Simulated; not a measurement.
## Energy of ZrS2 along a strain of the cell

System: ZrS2 (slab, 3 atoms in the cell).
Method: DFT PBE+D3(BJ), scalar-relativistic, plane waves, PAW, PAW set soft_1, no spin polarisation.

The 7 runs differ only in the geometry, by a strain of the cell at fixed fractional positions. Against run 4, the strain is εxx = η and εyy = η. The structure derives from an entry of the Crystallography Open Database.

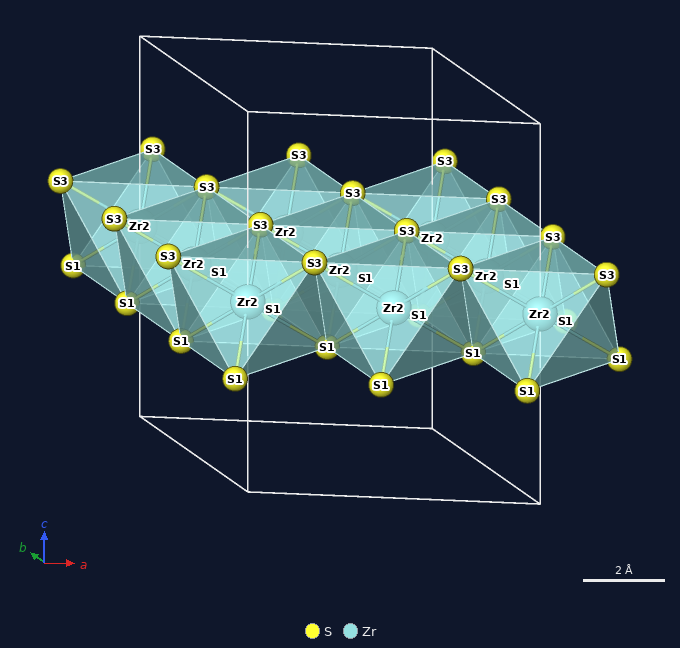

Figure 1. The structure of run 4 (polyhedral view of the 2 × 2 repeat of the cell, with the vacuum cut short, seen slightly off an axis; polyhedra are completed across the faces of the cell; atoms are numbered from 1 in the order of the input). An atom can appear more than once, as a periodic image.

### Input of run 4
```yaml
crystal:
  lattice:
    - [3.649, 0.0, 0.0]
    - [-1.8245, 3.1601266984, 0.0]
    - [0.0, 0.0, 31.8416303012]
  atoms:
    - { symbol: S, position: [0.6666666667, 0.3333333333, 0.456581997] }
    - { symbol: Zr, position: [0.0, 0.0, 0.5] }
    - { symbol: S, position: [0.3333333333, 0.6666666667, 0.543418003] }
  periodic: [true, true, false]
basis:
  ecutwfc: 420
kpoints:
  mp_grid: { grid: [9, 9, 1] }
hamiltonian:
  xc: pbe
  pseudopotentials: { kind: paw, paw: { folder: soft_1 } }
  dispersion: d3bj
scf:
  occupations: { method: gaussian, width: 0.02 }
output:
  forces: true
  stress: true
  eigenvalues: true
```

Command:
```bash
dft run input.yaml --threads 1 --pin off --max-ram 3072MiB --backend cpu --events-out ev --progress --plain --runs-dir out
```

Run 6 differs from it as follows:
```diff
-    - [3.649, 0.0, 0.0]
-    - [-1.8245, 3.1601266984, 0.0]
+    - [3.795, 0.0, 0.0]
+    - [-1.8975, 3.2865664074, 0.0]
```

### Results, with one run withheld

```csv
run,strain parameter η (%),"free energy per atom, from the lowest run given (meV)",gap on the mesh (eV)
1,−6.0016,225.00,0.88
2,−4.0011,115.79,1.07
3,−2.0005,44.88,1.23
4,0.0000,7.66,1.36
5,2.0005,0.00,1.47
6,4.0011,?,?
7,6.0016,58.97,1.62
```

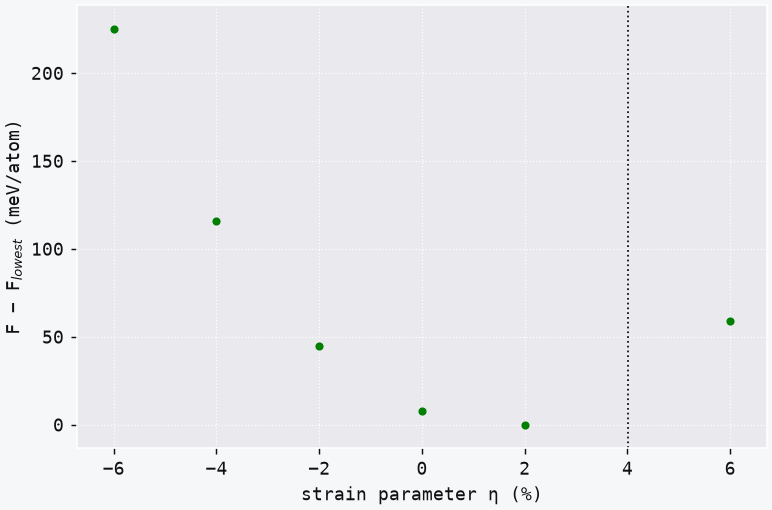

Figure 2. Free energy per atom of the runs given; the dotted line marks run 6.

Fit the runs given and predict run 6.

A cubic polynomial in the coordinate, fitted to the 6 runs given, misses them by at most 0.16 meV per atom. With x = η + 0.6669, it reads F = 16.44 − 15.924 x + 3.8981 x² − 0.083112 x³ (meV per atom). At run 6 it gives 18.59 meV per atom, and the run itself gives 18.21. The fit has its minimum at η = 1.5300 %. The gap on the mesh goes, without turning, from 0.88 eV in run 1 to 1.62 eV in run 7; run 6 has 1.56 eV. These are gaps of this functional on this mesh, which can miss the band edges; they aren't the measured gap.

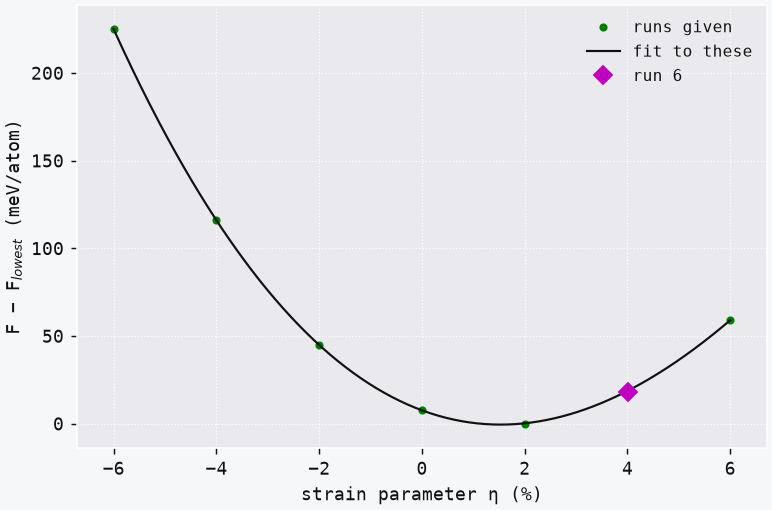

Figure 3. The fit and the withheld run.

### Output, shortened to warnings, some set-up lines, iterations and results (run 6)
```
Basis set: ecut = 420 eV, 7811 PW (Γ), exchange–correlation on 54×54×432 points (8 copies of the dense FFT grid, shifted against one another)
Symmetry: 12 space group operations
k-points: 12 of 81
Initial density: superposition of atomic densities (neutral atoms: chi_scale 0, normalization atom)
[...]
SCF iter   1: F=—  HF=-5994.247591 eV  |F-HF|=—  |Δ(HF+E_count)|=         —  Δρ=2.21e-2  dr2=3.36e0  ethr=3.10e-3  ⟨swp⟩=16.7  Hψ=2034  notcnv=0
SCF iter   2: F=—  HF=-5993.568106 eV  |F-HF|=—  |Δ(HF+E_count)|=   6.79e-1  Δρ=1.37e-2  dr2=1.50e0  ethr=3.10e-3  ⟨swp⟩=5.4  Hψ=707  notcnv=0
SCF iter   3: F=—  HF=-5993.336485 eV  |F-HF|=—  |Δ(HF+E_count)|=   2.32e-1  Δρ=6.22e-3  dr2=2.76e-1  ethr=3.10e-3  ⟨swp⟩=5.0  Hψ=515  notcnv=0  defer=1
SCF iter   4: F=—  HF=-5993.296430 eV  |F-HF|=—  |Δ(HF+E_count)|=   4.01e-2  Δρ=3.10e-3  dr2=3.17e-2  ethr=1.15e-3  ⟨swp⟩=2.8  Hψ=371  notcnv=0
SCF iter   5: F=—  HF=-5993.300322 eV  |F-HF|=—  |Δ(HF+E_count)|=   3.89e-3  Δρ=7.49e-4  dr2=4.56e-3  ethr=1.32e-4  ⟨swp⟩=4.2  Hψ=477  notcnv=0
SCF iter   6: F=—  HF=-5993.299817 eV  |F-HF|=—  |Δ(HF+E_count)|=   5.05e-4  Δρ=2.66e-4  dr2=6.14e-4  ethr=1.90e-5  ⟨swp⟩=2.7  Hψ=347  notcnv=0
SCF iter   7: F=—  HF=-5993.299731 eV  |F-HF|=—  |Δ(HF+E_count)|=   8.61e-5  Δρ=4.11e-5  dr2=1.12e-5  ethr=2.56e-6  ⟨swp⟩=3.2  Hψ=373  notcnv=0
SCF iter   8: F=—  HF=-5993.299761 eV  |F-HF|=—  |Δ(HF+E_count)|=   3.05e-5  Δρ=3.29e-5  dr2=9.66e-6  ethr=4.67e-8  ⟨swp⟩=3.7  Hψ=450  notcnv=0
SCF iter   9: F=—  HF=-5993.299760 eV  |F-HF|=—  |Δ(HF+E_count)|=   1.42e-6  Δρ=2.13e-5  dr2=4.69e-6  ethr=4.02e-8  ⟨swp⟩=1.5  Hψ=210  notcnv=0
SCF iter  10: F=-5993.299759 eV  HF=-5993.299759 eV  |F-HF|=2.68e-8  |Δ(HF+E_count)|=   8.15e-7  Δρ=2.37e-6  dr2=3.40e-8  ethr=4.17e-10  ⟨swp⟩=9.6  Hψ=1467  notcnv=0
SCF 1 converged in 10 iterations: F = -5993.299759 eV  dr2 = 3.40e-8
SCF converged after 10 iterations
Free energy (F): -5993.299759 eV
Harris-Foulkes:  -5993.299759 eV  (|F-HF|=2.68e-8)
Internal energy: -5993.299759 eV  (E = F + TS)
E sigma→0 (E₀):  -5993.299759 eV
Fermi energy:    -5.852029 eV
--- Per-component energies (eV) ---
  E_band       = -486.878793
  E_kinetic    = 524.268249
  E_local      = -28866.491913  (includes V_loc(G=0)·N_el)
  E_nonlocal   = 141.179887
  E_hartree    = 14087.254735
  E_xc         = -332.289223
  E_vxc        = -347.694307  (∫ρ·V_xc dr)
  E_paw        = -4180.149679  (= ΣΔE_a)
  E_vpaw       = -112.653554  (= ΣTr[D̂ρ^β])
  E_aug_tail   = -0.000024  (compensation charges beyond the density's cutoff)
  E_ewald      = 12633.614258
  E_disp       = -0.686050  (pairwise vdW)
  E_smearing   = -0.000000  (= −TS)
  E_closure    = 0.000000  (closes the sum)
  Σ components = -5993.299759   (vs F -5993.299759, Δ=0.00e0)
--- Forces (eV/Å), atoms counted from 1 ---
  atom   1  S      0.00000000    -0.00000000    -0.05926159
  atom   2  Zr     0.00000000     0.00000000     0.00000000
  atom   3  S      0.00000000     0.00000000     0.05926159
  max |Σ_I F_I| component: 1.85e-17 eV/Å
--- 2D stress c σ (N/m, compression-positive) ---
       -3.005617       0.000000       0.000000
        0.000000      -3.005617       0.000000
        0.000000       0.000000       0.000000
  P = ½ c Tr σ = -3.0056 N/m
```

Timing: 7 timed runs behind this (PBE+D3(BJ) single point; inputs of 3 atoms) took 4.8 to 6.6 s of wall time each (median 5.5 s), on one thread of Arm Neoverse V1. The hosts were shared, so the times are rough. The program was a development build.
